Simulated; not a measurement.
# EuMg2Sb2 (P-3m1): how the settings move a single-point run, part 2 of 2

Question: which choices in the input matter for EuMg2Sb2 (P-3m1)?

Reference level DFT PBE, spin-orbit coupling, plane waves, PAW. The steps go on from the part before.

### Step 5. Changed: hubbard.sites [{species: Eu, l: f, u_eff: 5.0}], hubbard.double_counting fll, mixing.algorithm msr1, mixing.beta 0.1, mixing.ndim 8, scf.algorithm density_mixing, lower_state_search left out

input.yaml

```yaml
crystal:
  lattice:
    - [4.721309900839, 0.0, 0.0]
    - [-2.36065495042, 4.088774313266, 0.0]
    - [0.0, 0.0, 7.6598211951]
  atoms:
    - { symbol: Eu, position: [0.0, 0.0, 0.0], spin: 7.0, spin_axis: [0.0, 0.0, 1.0] }
    - { symbol: Mg, position: [0.3333333333333, 0.6666666666667, 0.6314520225] }
    - { symbol: Mg, position: [0.6666666666667, 0.3333333333333, 0.3685479775] }
    - { symbol: Sb, position: [0.6666666666667, 0.3333333333333, 0.7505296242] }
    - { symbol: Sb, position: [0.3333333333333, 0.6666666666667, 0.2494703758] }
basis:
  ecutwfc: 420
  ecutrho_ratio: 4
kpoints:
  mp_grid: { grid: [8, 8, 4] }
hamiltonian:
  xc: pbe
  hubbard: { sites: [{ species: Eu, l: f, u_eff: 5.0 }], double_counting: fll }
scf:
  occupations: { method: gaussian, width: 0.05 }
  mixing: { algorithm: msr1, beta: 0.1, ndim: 8 }
  algorithm: density_mixing
output:
  forces: true
  stress: true
magnetization:
  noncollinear: true
  spin_orbit: true
```

On the command line:

```
$ dft run input.yaml --threads 4 --pin off --max-ram 7168MiB --backend cpu --events-out ev --progress --plain --runs-dir out
```

Log:

```text
Warning: output.stress: scf.convergence.dr2_threshold = 1e-7 eV (the SCF's general default) is looser than the 5e-10 eV advised for a printed stress (1e-10 eV for each atom of the cell: 5). What an SCF threshold leaves in a stress goes as its square root, and in the free energy as the threshold itself, and one threshold admits the most on a small cell: of the crystals measured, under no hybrid functional and no lock of the moments, on runs that ended without the residual-converged pass, on stresses that held no estimate of that error, the worst erred by over 100 MPa in a component at 1e-7 eV an atom and by under 5 at 1e-10. Set scf.convergence.dr2_threshold to 5e-10 eV or tighter. The threshold is an SCF's pass mark: one that does not reach it within its budget of iterations ends unconverged, or closes short of it on a stop that the run arms, and scf.convergence.dr2_threshold's page says what that costs each kind of run
Warning: RAYON_NUM_THREADS=4 ignored (pool sized by the plan → 4); use --threads N
Eu: projections on atomic orbitals take those of the free atom [Kr 4d10] 4f7 5s2 5p6 5d0 6s2, of charge +0.00 (hamiltonian.pseudopotentials.projection_atoms); the dataset's partial waves leave at most 9.9e-4 of an orbital's norm unspanned inside its sphere
Mg: projections on atomic orbitals take those of the free atom [He] 2s2 2p6 3s2, of charge +0.00 (hamiltonian.pseudopotentials.projection_atoms); the dataset's partial waves leave at most 1.6e-11 of an orbital's norm unspanned inside its sphere
Sb: projections on atomic orbitals take those of the free atom [Kr] 4d10 5s2 5p3, of charge +0.00 (hamiltonian.pseudopotentials.projection_atoms); the dataset's partial waves leave at most 2.5e-7 of an orbital's norm unspanned inside its sphere
Engine: dft, x86_64-unknown-linux-gnu
Pseudopotentials: kind: paw_fr
Pseudopotential: Eu, paw_fr, valence charge 17, recommended cutoff 420 eV (normal), Eu.paw#standard-fr
Pseudopotential: Mg, paw_fr, valence charge 10, recommended cutoff 420 eV (normal), Mg.paw#standard-fr
Pseudopotential: Sb, paw_fr, valence charge 15, recommended cutoff 420 eV (normal), Sb.paw#standard-fr
Functional definition: PBE
  parameter kappa = 0.804
  parameter beta = 0.06672455060314922
  exchange = pbe_x(kappa = kappa, mu = beta*pi^2/3)
  correlation = pbe_c(beta = beta)
Crystal: 5 atoms, lattice volume = 147.868 Å³
Basis set: ecut = 420 eV, 2875 PW (Γ), exchange–correlation on 64×64×108 points (8 copies of the dense FFT grid, shifted against one another)
Bands: 82, of which v1, the nominal top of the filled ones, is band 67 counted from 1 (66 counted from 0)
Symmetry: 6 space group operations + 6 with time reversal
Magnetic group: BNS 164.89 (UNI 1319), of the structure as read, at distance tolerance 5.3e-5 Å
k-points: 35 of 256 (time reversal used)
Projection manifold: j_resolved (fully-relativistic pseudo-atomic orbitals)
Non-local potential: Eu, projectors of the file, l = 0: 3, l = 1: 4, l = 2: 4, l = 3: 6
Non-local potential: Mg, projectors of the file, l = 0: 3, l = 1: 4, l = 2: 2
Non-local potential: Sb, projectors of the file, l = 0: 2, l = 1: 4, l = 2: 4, l = 3: 4
PAW form: soft (Blöchl's): semilocal exchange-correlation on the pseudo side does not see the compensation charge
PAW one-centre angular grid: Eu, 590 points (default); XC on 64 Gauss nodes
PAW one-centre angular grid: Mg, 110 points (default); XC on 96 Gauss nodes
PAW one-centre angular grid: Sb, 590 points (default); XC on 96 Gauss nodes
Initial density: superposition of atomic densities (chi_scale 0.1, normalization cell)
Starting moments: Σ|m| = 7 μB on 1 of 5 sites
Initial wavefunctions: pseudopotential atomic-orbital guess
Functional: x = pbe(κ = 0.804, μ = 0.2195149727645171), c = pbe(β = 0.06672455060314922)
SCF iter   1: F=—  HF=-25599.478771 eV  |F-HF|=—  |Δ(HF+E_count)|=         —  Δρ=2.94e-1  dr2=5.33e0  dr2_m=2.92e1  ethr=3.10e-3  |M|=6.99e0 ∫|m|=7.60e0 μB  |m|>n=0.0e0 m-floor=0.0e0 τ_xc=3.3e-15 mc-row=0.0e0  β_m=1.00  ⟨swp⟩=8.5  Hψ=15835  notcnv=0  defer=13
preconditioner: auto → Resta (q_TF=auto, 2.391 Å⁻¹)  ε∞=5.7  [insulator: Δε(μ)=0.203 eV  Ē_g=6.757 eV  σ=0.050 eV  W_gap=1.00  n_scr=34 (ndim 8)  ℏωp=14.6 eV  f_vac=0.008  D(μ)=0.00/eV (n_scr^D=0)  ε∞_Penn≈5.7]
spin=Noncollinear: Resta preconditioning applied to the charge; magnetization (m_x, m_y, m_z) channels mix plain (no charge-response kernel on spin).
SCF iter   2: F=—  HF=-25588.704422 eV  |F-HF|=—  |Δ(HF+E_count)|=    1.08e1  Δρ=5.50e-2  dr2=3.26e0  dr2_m=1.02e0  ethr=3.10e-3  |M|=6.98e0 ∫|m|=7.39e0 μB  |m|>n=1.4e-3 m-floor=1.5e-3 τ_xc=1.2e-4 mc-row=1.5e-3  β_m=1.00  ⟨swp⟩=3.1  Hψ=7700  notcnv=0  defer=317
SCF iter   3: F=—  HF=-25587.219759 eV  |F-HF|=—  |Δ(HF+E_count)|=    1.48e0  Δρ=1.89e-2  dr2=9.28e-1  dr2_m=5.93e-2  ethr=3.10e-3  |M|=6.98e0 ∫|m|=7.28e0 μB  |m|>n=1.6e-3 m-floor=1.7e-3 τ_xc=1.5e-4 mc-row=1.7e-3  β_m=1.00  ⟨swp⟩=4.6  Hψ=4858  notcnv=0  defer=317
SCF iter   4: F=—  HF=-25588.365977 eV  |F-HF|=—  |Δ(HF+E_count)|=    1.15e0  Δρ=4.36e-2  dr2=2.86e0  dr2_m=3.71e-1  ethr=1.39e-3  |M|=6.96e0 ∫|m|=7.11e0 μB  |m|>n=1.6e-3 m-floor=1.7e-3 τ_xc=1.9e-4 mc-row=1.7e-3  β_m=0.10  ⟨swp⟩=4.3  Hψ=5795  notcnv=0  defer=321
SCF iter   5: F=—  HF=-25590.297968 eV  |F-HF|=—  |Δ(HF+E_count)|=    1.93e0  Δρ=1.65e-2  dr2=4.57e-1  dr2_m=8.44e-2  ethr=1.39e-3  |M|=6.98e0 ∫|m|=7.27e0 μB  |m|>n=1.3e-3 m-floor=1.3e-3 τ_xc=2.4e-4 mc-row=1.3e-3  β_m=1.00  ⟨swp⟩=4.1  Hψ=6276  notcnv=0  defer=308
SCF iter   6: F=—  HF=-25591.717765 eV  |F-HF|=—  |Δ(HF+E_count)|=    1.42e0  Δρ=1.07e-2  dr2=1.70e-1  dr2_m=1.65e-2  ethr=6.82e-4  |M|=6.98e0 ∫|m|=7.24e0 μB  |m|>n=1.1e-3 m-floor=1.1e-3 τ_xc=3.0e-4 mc-row=1.1e-3  β_m=1.00  ⟨swp⟩=3.0  Hψ=5471  notcnv=0  defer=310
SCF iter   7: F=—  HF=-25593.125438 eV  |F-HF|=—  |Δ(HF+E_count)|=    1.41e0  Δρ=4.25e-3  dr2=1.48e-2  dr2_m=6.14e-3  ethr=2.54e-4  |M|=6.98e0 ∫|m|=7.21e0 μB  |m|>n=8.9e-4 m-floor=9.4e-4 τ_xc=3.4e-4 mc-row=9.4e-4  β_m=1.00  ⟨swp⟩=3.8  Hψ=4895  notcnv=0  defer=310
SCF iter   8: F=—  HF=-25594.505244 eV  |F-HF|=—  |Δ(HF+E_count)|=    1.38e0  Δρ=1.77e-3  dr2=2.84e-3  dr2_m=9.44e-4  ethr=2.21e-5  |M|=6.98e0 ∫|m|=7.22e0 μB  |m|>n=7.1e-4 m-floor=7.5e-4 τ_xc=3.7e-4 mc-row=7.5e-4  β_m=0.10  ⟨swp⟩=3.1  Hψ=5580  notcnv=0  defer=309
Mixer restart at iter 8: flushing history
spin-set hold released at iteration 8 (site moments contracting): the magnetisation degrees of freedom join the quasi-Newton model from the next iteration; the mixer history was flushed
SCF iter   9: F=—  HF=-25595.581603 eV  |F-HF|=—  |Δ(HF+E_count)|=    1.08e0  Δρ=2.43e-3  dr2=3.28e-3  dr2_m=2.02e-3  ethr=4.24e-6  |M|=6.97e0 ∫|m|=7.21e0 μB  |m|>n=5.7e-4 m-floor=5.7e-4 τ_xc=4.0e-4 mc-row=5.7e-4  β_m=0.55  ⟨swp⟩=3.0  Hψ=5490  notcnv=0  defer=309
SCF iter  10: F=—  HF=-25600.837573 eV  |F-HF|=—  |Δ(HF+E_count)|=    5.26e0  Δρ=1.17e-2  dr2=4.73e-2  dr2_m=4.64e-2  ethr=4.24e-6  |M|=6.97e0 ∫|m|=7.15e0 μB  |m|>n=0.0e0 m-floor=0.0e0 τ_xc=4.1e-4 mc-row=0.0e0  β_m=0.47  ⟨swp⟩=5.0  Hψ=9506  notcnv=0  defer=309
SCF iter  11: F=—  HF=-25600.806761 eV  |F-HF|=—  |Δ(HF+E_count)|=   3.08e-2  Δρ=3.75e-3  dr2=1.91e-3  dr2_m=4.77e-3  ethr=4.24e-6  |M|=6.97e0 ∫|m|=7.17e0 μB  |m|>n=0.0e0 m-floor=0.0e0 τ_xc=4.2e-4 mc-row=0.0e0  β_m=0.51  ⟨swp⟩=3.1  Hψ=5925  notcnv=0  defer=312
SCF iter  12: F=—  HF=-25600.818157 eV  |F-HF|=—  |Δ(HF+E_count)|=   1.14e-2  Δρ=2.73e-3  dr2=1.55e-4  dr2_m=2.53e-3  ethr=2.85e-6  |M|=6.96e0 ∫|m|=7.17e0 μB  |m|>n=0.0e0 m-floor=0.0e0 τ_xc=4.1e-4 mc-row=0.0e0  β_m=0.75  ⟨swp⟩=2.0  Hψ=4362  notcnv=0  defer=312
SCF iter  13: F=—  HF=-25600.820852 eV  |F-HF|=—  |Δ(HF+E_count)|=   2.70e-3  Δρ=8.31e-4  dr2=3.76e-5  dr2_m=2.36e-4  ethr=2.31e-7  |M|=6.96e0 ∫|m|=7.16e0 μB  |m|>n=0.0e0 m-floor=0.0e0 τ_xc=4.4e-4 mc-row=0.0e0  β_m=0.88  ⟨swp⟩=3.0  Hψ=4647  notcnv=0  defer=312
SCF iter  14: F=—  HF=-25600.821264 eV  |F-HF|=—  |Δ(HF+E_count)|=   4.12e-4  Δρ=1.25e-4  dr2=4.13e-6  dr2_m=5.91e-6  ethr=5.61e-8  |M|=6.96e0 ∫|m|=7.16e0 μB  |m|>n=0.0e0 m-floor=0.0e0 τ_xc=4.8e-4 mc-row=0.0e0  β_m=0.94  ⟨swp⟩=3.0  Hψ=4765  notcnv=0  defer=312
SCF iter  15: F=—  HF=-25600.821292 eV  |F-HF|=—  |Δ(HF+E_count)|=   2.72e-5  Δρ=2.00e-5  dr2=9.52e-7  dr2_m=1.98e-7  ethr=6.17e-9  |M|=6.96e0 ∫|m|=7.16e0 μB  |m|>n=0.0e0 m-floor=0.0e0 τ_xc=5.0e-4 mc-row=0.0e0  β_m=0.91  ⟨swp⟩=3.0  Hψ=4810  notcnv=0  defer=312
SCF iter  16: F=—  HF=-25600.821293 eV  |F-HF|=—  |Δ(HF+E_count)|=   9.46e-7  Δρ=8.29e-6  dr2=2.50e-8  dr2_m=4.74e-8  ethr=1.49e-10  |M|=6.96e0 ∫|m|=7.16e0 μB  |m|>n=0.0e0 m-floor=0.0e0 τ_xc=5.1e-4 mc-row=0.0e0  β_m=0.95  ⟨swp⟩=4.0  Hψ=14070  notcnv=0
SCF iter  17: F=-25600.821293 eV  HF=-25600.821293 eV  |F-HF|=2.48e-8  |Δ(HF+E_count)|=   2.61e-7  Δρ=3.83e-6  dr2=7.18e-9  dr2_m=1.48e-8  ethr=3.73e-11  |M|=6.96e0 ∫|m|=7.16e0 μB  |m|>n=0.0e0 m-floor=0.0e0 τ_xc=5.2e-4 mc-row=0.0e0  ⟨swp⟩=5.0  Hψ=11087  notcnv=0
SCF 1 converged in 17 iterations: F = -25600.821293 eV  dr2 = 7.18e-9
SCF converged after 17 iterations
Magnetization: |M| = 6.9594 μB,  M = (+0.0000, +0.0000, +6.9594) μB
Absolute magnetization: 7.1644 μB (∫|m|, with the PAW one-centre terms)
  site 0: m = (+0.0000, -0.0000, +6.8899) μB, |m| = 6.8899 μB  (R = 1.37 Å)
  site 1: m = (-0.0000, -0.0000, -0.0075) μB, |m| = 0.0075 μB  (R = 1.19 Å)
  site 2: m = (-0.0000, -0.0000, -0.0075) μB, |m| = 0.0075 μB  (R = 1.19 Å)
  site 3: m = (-0.0000, -0.0000, -0.0237) μB, |m| = 0.0237 μB  (R = 1.19 Å)
  site 4: m = (-0.0000, -0.0000, -0.0237) μB, |m| = 0.0237 μB  (R = 1.19 Å)
Free energy (F): -25600.821293 eV
Harris-Foulkes:  -25600.821293 eV  (|F-HF|=2.48e-8)
Internal energy: -25600.821292 eV  (E = F + TS)
E sigma→0 (E₀):  -25600.821293 eV
Entropy (-TS):   -0.000000 eV (-0.000 meV/atom)
Fermi energy:    8.276839 eV
--- Per-component energies (eV) ---
  E_band       = -1109.450052
  E_kinetic    = 917.671815
  E_local      = -8848.208084  (includes V_loc(G=0)·N_el)
  E_nonlocal   = 1400.040444
  E_hartree    = 3595.118756
  E_xc         = -511.724739
  E_vxc        = -469.820068  (∫ρ·V_xc dr)
  E_hubbard    = 0.079286  (on-site DFT+U / exact-exchange correction)
  E_vhub       = -17.312315  (the Hubbard potential's part of the band-sum identity)
  E_paw        = -16146.270177  (= ΣΔE_a)
  E_vpaw       = -1282.056039  (= ΣTr[D̂ρ^β])
  E_aug_tail   = -0.000009  (compensation charges beyond the density's cutoff)
  E_ewald      = -6007.528585
  E_smearing   = -0.000000  (= −TS)
  E_closure    = 0.000000  (closes the sum)
  Σ components = -25600.821293   (vs F -25600.821293, Δ=0.00e0)
--- Hubbard shell moments (per corrected site; Tr N, ν in electrons; μ in μ_B) ---
  shell 0: Tr N=6.9884  μ_S=(-0.0000, +0.0000, +6.9307)  μ_L=(-0.0000, +0.0000, +0.0123)  μ=(-0.0000, +0.0000, +6.9430)  ν=0.1930 along (-0.000, +0.000, +1.000)
--- Forces (eV/Å), atoms counted from 1 ---
  atom   1  Eu     0.00000000     0.00000000     0.00000000
  atom   2  Mg     0.00000000    -0.00000000    -0.02995398
  atom   3  Mg     0.00000000     0.00000000     0.02995398
  atom   4  Sb    -0.00000000     0.00000000    -0.07315313
  atom   5  Sb     0.00000000     0.00000000     0.07315313
  max |Σ_I F_I| component: 5.06e-18 eV/Å
--- Stress (GPa, compression-positive) ---
        0.531795       0.000000      -0.000000
       -0.000000       0.531795      -0.000000
       -0.000000      -0.000000       0.728309
  P = ⅓ Tr σ = 0.5973 GPa (5.973 kbar)
Occupation matrices written to <dir>
```

Run time: 47 s. Hardware: 4 threads of Intel Xeon Platinum 8488C (Sapphire Rapids), shared host; peak memory 2.1 GiB.

Changing the Hubbard U, double counting of the Hubbard term, mixing, solver and search for lower states moves the energy by +31.0 meV/atom, and the pressure goes from 0.0 to 0.6 GPa, a gap of 0.25 eV opens on the mesh and the largest force goes from 0.01 to 0.07 eV/Å. The U term adds an energy of its own, so the shift says nothing about which run is better.

### Step 6. Comparison

What follows sums up all 2 parts.

```tsv
run	ending	energy change	pressure (GPa)	gap (eV)	abs. moment (μB)	force (eV/Å)	cycles	time
reference	converged	0	0.0	0.00	7.13	0.01	-	2.8 min
1: mp_grid.grid [10, 10, 5], xc r2scan, lower_state_search left out	timeout	-	-	-	-	-	-	3.9 min
2: hubbard.sites [{species: Eu, l: f, u_eff: 5.0}], hubbard.double_counting fll, mixing.algorithm msr1, mixing.beta 0.1, mixing.ndim 8, scf.algorithm density_mixing, lower_state_search left out	converged	+31.0 meV/atom (Hubbard term changed: no physical gain or loss)	0.6	0.25	7.16	0.07	17	47 s
```

Times don't compare one to one where runs were asked for different outputs or read a saved state (see the inputs); cycles may leave out searches for a lower state.

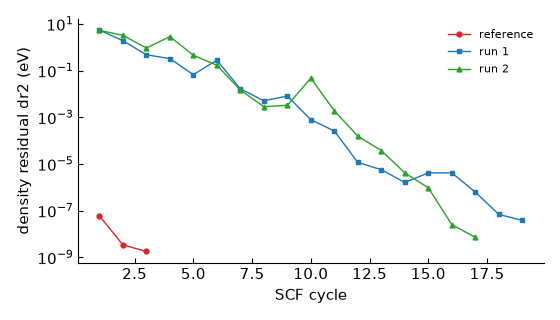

Residual by cycle in the longest SCF loop of each run; runs are numbered as in the table.

What this shows: A changed U is a change of model: its shifts are not errors of convergence. 1 of the 2 altered inputs did not end normally.
